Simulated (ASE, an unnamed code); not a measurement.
# How settings change the result for ThTi2O6 (C2/m) (108 atoms), part 3 of 3

One fixed geometry of ThTi2O6 (C2/m) (108 atoms) is solved on a ladder of settings. A setting counts as converged where the r.m.s. difference of forces stays under 1 % of the r.m.s. force.

unnamed code; Kohn-Sham DFT, PBE, norm-conserving pseudopotentials, plane waves.

The cell: 12 Th, 24 Ti and 72 O. Only the Γ point is sampled, in a cell whose shortest periodic width is 9 Å. No spin–orbit coupling is included.

So far. Step 5 (Dispersion D3(BJ)): Forces differ from the reference by 5.8 meV/Å r.m.s., 0.75 % of their size; the pressure by -3.0 GPa. Step 8 (Cutoff 1427 eV): Forces differ from the reference by 0.033 meV/Å r.m.s., 0.0043 % of their size, well within a tolerance of 1 %; the energy by -0.26 meV/atom.

### Step 11. Local order

Bonds and neighbours are counted at the geometry of the runs.

Density 6.08 g/cm³, 12.86 Å³ an atom.

g(r), total and by pair (bins of 0.2 Å):

```
r (Å)  total   O-O  O-Ti  O-Th  Ti-Ti  Ti-Th  Th-Th
 1.80   1.36  0.00  4.59  0.00   0.00   0.00   0.00
 2.00   1.73  0.00  5.85  0.00   0.00   0.00   0.00
 2.20   0.50  0.00  1.68  0.00   0.00   0.00   0.00
 2.40   1.43  0.44  0.00  8.30   0.00   0.00   0.00
 2.60   1.01  2.28  0.00  0.00   0.00   0.00   0.00
 2.80   1.52  3.42  0.00  0.00   0.00   0.00   0.00
 3.00   0.64  0.57  0.00  1.75   2.44   0.00   0.00
 3.20   0.84  1.38  0.00  0.00   4.68   0.00   0.00
 3.40   0.47  1.07  0.00  0.00   0.00   0.00   0.00
 3.60   0.69  0.55  0.31  0.00   0.00   7.15   0.00
 3.80   2.01  1.36  2.88  1.05   3.15   3.29   6.29
 4.00   0.59  0.68  0.00  0.93   0.00   2.98   0.00
 4.20   0.90  0.00  2.60  0.90   0.00   0.00   0.00
 4.40   1.02  0.38  2.01  1.73   0.00   0.00   0.00
 4.60   1.41  1.39  1.19  2.97   0.00   0.00   0.00
 4.80   1.00  0.97  0.92  1.77   0.72   0.00   0.00
 5.00   0.81  0.87  1.23  0.00   1.19   0.00   0.00
 5.20   1.38  2.17  0.57  0.00   3.31   0.00   6.65
 5.40   1.29  1.20  0.00  2.61   1.59   5.90   0.00
 5.60   0.27  0.56  0.00  0.00   0.00   0.38   0.00
 5.80   0.65  0.59  1.05  0.48   0.00   0.00   0.00
 6.00   1.28  1.52  1.18  1.57   0.57   0.00   0.00
 6.20   0.95  0.84  0.88  0.91   1.23   2.38   0.00
 6.40   0.97  0.99  1.55  0.00   0.00   1.47   0.00
 6.60   1.19  1.10  1.08  0.69   2.10   2.31   4.20
 6.80   0.76  0.77  0.67  1.33   0.00   0.47   0.00
 7.00   1.07  0.94  1.62  0.67   0.93   0.00   1.86
 7.20   1.12  0.32  1.48  2.92   1.34   0.90   0.00
```

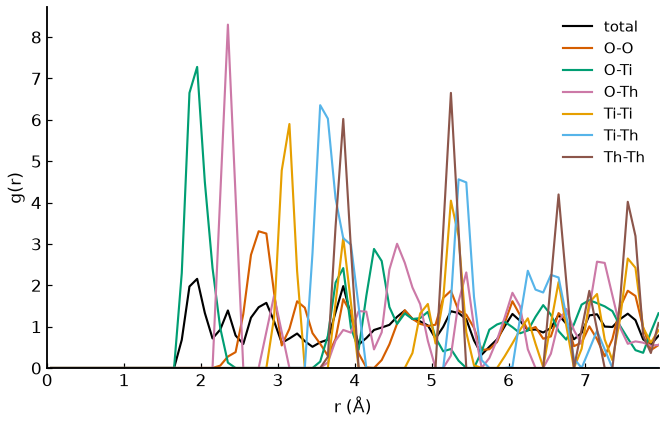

Pair distribution functions, lightly smoothed.

Bonds by pair of elements; cutoffs follow the first minimum of g(r), held within bounds set by covalent radii, and pairs that aren't listed don't count as bonded:

```
pair A-B  cutoff (Å)  bonds  mean length (Å)  spread (Å)  shortest (Å)  B about A  A about B
    O-Ti        2.64    144             1.97       0.127          1.81          2          6
    O-Th        3.18     96             2.51       0.264          2.31       1.33          8
```

How many atoms have how many bonded neighbours:

```
element  mean   3   4   6   8
      O  3.33  48  24   0   0
     Th     8   0   0   0  12
     Ti     6   0   0  24   0
```

Bond angles, per cent of each kind in bins of 5°:

```
angle (°)  O-Ti-O  O-Th-O  Th-O-Ti  Ti-O-Ti  Th-O-Th
    55–60     0.0    14.3      0.0      0.0      0.0
    60–65     0.0     0.9      0.0      0.0      0.0
    65–70     0.0     6.2      0.0      0.0      0.0
    70–75     0.6     7.1      0.0      0.0      0.0
    75–80     6.1     0.0      0.0      0.0      0.0
    80–85    13.3     0.0      0.0      0.0      0.0
    85–90    15.3    14.3      0.0      0.0      0.0
    90–95    21.7    14.3     42.9      0.0      0.0
   95–100    15.6     0.0      0.0     50.0      0.0
  100–105     7.5     0.0      0.0     24.0      0.0
  105–110     0.0     7.1      0.0      1.0    100.0
  110–115     0.0     5.7      0.0      0.0      0.0
  115–120     0.0     1.5     42.9      0.0      0.0
  120–125     0.0    14.3      0.0      0.0      0.0
  125–130     0.0     0.0      0.0      0.0      0.0
  130–135     0.0     0.0      0.0      0.0      0.0
  135–140     0.0     0.0      7.1      0.0      0.0
  140–145     0.0     0.0      7.1      0.0      0.0
  145–150     0.0     0.0      0.0      0.0      0.0
  150–155     0.0     0.0      0.0      0.0      0.0
  155–160     0.0     0.0      0.0      0.0      0.0
  160–165    13.3     0.0      0.0     25.0      0.0
  165–170     0.0     0.0      0.0      0.0      0.0
  170–175     6.7     0.0      0.0      0.0      0.0
  175–180     0.0    14.3      0.0      0.0      0.0
```

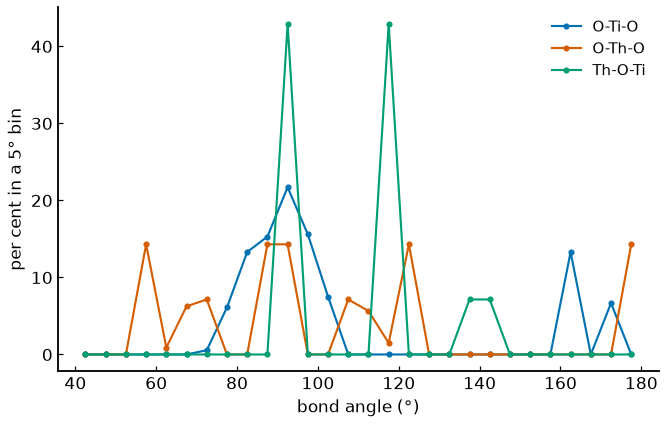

Distributions of the most common bond angles.

Bond angles (no mean is given where the spread exceeds 20°):

```
  angle  count  mean (°)  spread (°)
 O-Ti-O    360         -           -
 O-Th-O    336         -           -
Th-O-Ti    168       110          17
Ti-O-Ti     96         -           -
Th-O-Th     24       108         0.5
```

Bond length by coordination (bonds to H left out):

```
element  coordination  atoms  mean bond length (Å)
      O             3     48                  2.13
      O             4     24                  2.26
```

For some of the pairs, g(r) has its first main peak near 2.70 Å (O-O), 1.88 Å (O-Ti), 2.35 Å (O-Th), 3.12 Å (Ti-Ti), 3.62 Å (Ti-Th) and 3.82 Å (Th-Th). With the cutoffs above, 67 % of O atoms have 3, all Th atoms have 8 and all Ti atoms have 6 bonded neighbours.

A closer look about O101, which bears the longest force: 15 atoms, nearest first, numbered in the order of the input, with positions taken from that point.

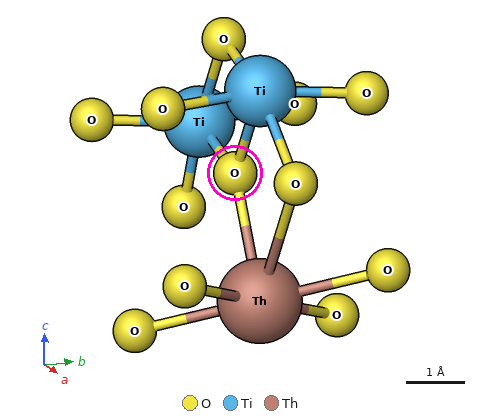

The atoms of the table, within 3.4 Å (arrows a, b, c point along x, y, z); some may hide others; the central atom is ringed.

```
atom      x      y      z  distance (Å)  bonds  intrinsic-atomic-orbital charge (e)     Fx     Fy  Fz (eV/Å)
O101   0.00   0.00   0.00          0.00      3                                -0.63   1.35  -0.01      -1.52
Ti93  -1.76   0.00   0.47          1.82      6                                 1.34   0.55   0.08       0.45
Ti94   1.02   0.02   1.76          2.03      6                                 1.34  -0.71  -0.41      -0.56
O102  -0.75   0.02   2.23          2.36      3                                -0.62  -1.04   0.01       1.62
Th91   1.33  -0.01  -1.97          2.37      8                                 1.20   0.00   0.72       0.00
O105  -2.41   0.01  -1.26          2.72      3                                -0.57  -0.75  -0.17      -0.90
 O98   1.30   1.92   1.65          2.85      4                                -0.73   1.36   0.00      -0.08
 O62   1.30  -1.92   1.66          2.85      4                                -0.74   1.34   0.49      -0.19
 O61  -2.05  -1.91   0.57          2.86      4                                -0.74  -1.36  -0.15       0.15
 O97  -2.06   1.92   0.56          2.87      4                                -0.74  -1.25   0.02       0.28
 O99   2.84   0.01   0.57          2.90      4                                -0.73  -1.32   0.18       0.20
 O54   0.14  -1.87  -2.68          3.27      3                                -0.56   0.98  -0.28       1.40
 O90   0.15   1.93  -2.69          3.32      3                                -0.58   0.84  -0.19       0.92
 O71   2.50  -1.90  -1.24          3.38      3                                -0.57  -0.96  -0.08      -1.32
O107   2.49   1.93  -1.25          3.39      3                                -0.57  -0.83  -0.19      -0.80
```

The column of bonds counts only the pairs O-Ti within 2.64 Å, O-Th within 3.18 Å; other neighbours, such as metal atoms beside each other in a compound, aren't counted, and periodic images can show an atom twice.

### Step 12. What came out

```yaml
free_energy_per_atom: -1185.2601 eV/atom
density: 6.08 g/cm³
pressure: 4.086 GPa
r_m_s_force_component: 0.7668 eV/Å
spacing_of_highest_filled_and_lowest_empty_level: 3.26 eV
wall_time_of_the_5_dft_runs: 6.3 min
```

**Reading.** Tightening the reference moves its forces by 0.0043 % with a cutoff of 1427 eV, within the tolerance. No finished run tests a denser k-mesh on its own, so convergence there is open. Of the other numerical variants, cutoff 913 eV (0.78 %) stays within 1 % of the reference; cutoff 685 eV (11 %) lies over 1 %. The change to dispersion D3(BJ) moves the forces by 5.8 meV/Å r.m.s. (0.75 %).

The highest filled and lowest empty levels differ by 3.26 eV at Γ alone; the mesh holds the band edges only if they fold onto it, so the gap at this level can be narrower or closed. With the cutoffs above, 67 % of O atoms have 3, all Th atoms have 8 and all Ti atoms have 6 bonded neighbours.

**Limits.** The geometry starts from published positions, was displaced at random and isn't relaxed at this level: its force components are 0.77 eV/Å r.m.s. The stress is far from hydrostatic: its diagonal is 1.3, 4.6, 6.4 GPa, compression counted positive. The pressure of 4.1 GPa belongs to a cell and atoms that aren't relaxed at this level.

Wall times in the study that this comes from, which may hold more runs than are used here (unnamed code, ThTi2O6, 108 atoms, k-mesh 1×1×1), all on 4 threads of AMD EPYC 9R14 (Zen 4), shared host:

| run | level | cutoff | runs | wall time |
| --- | --- | --- | --- | --- |
| SCF and DOS | PBE | 1142.9 eV | 1 | 2.1 min |
| SCF | PBE | 685 eV | 1 | 33 s |
| SCF | PBE | 913 eV | 1 | 50 s |
| SCF | PBE+D3(BJ) | 1142.9 eV | 1 | 73 s |
| SCF (ended with an error) | PBE, medium-accuracy support functions | – | 2 | 5.2 to 5.3 s each |
| SCF | PBE | 1427 eV | 1 | 98 s |

[Logs are printed without paths, hosts, clocks, repeated set-up lines and the standing remarks that a program may print on its own settings, such as how far it seeks lower states.]

[Hosts, paths, dates, database ids (printed as entryN), source tags and the programs' standing remarks are cut or masked in the printed files.]
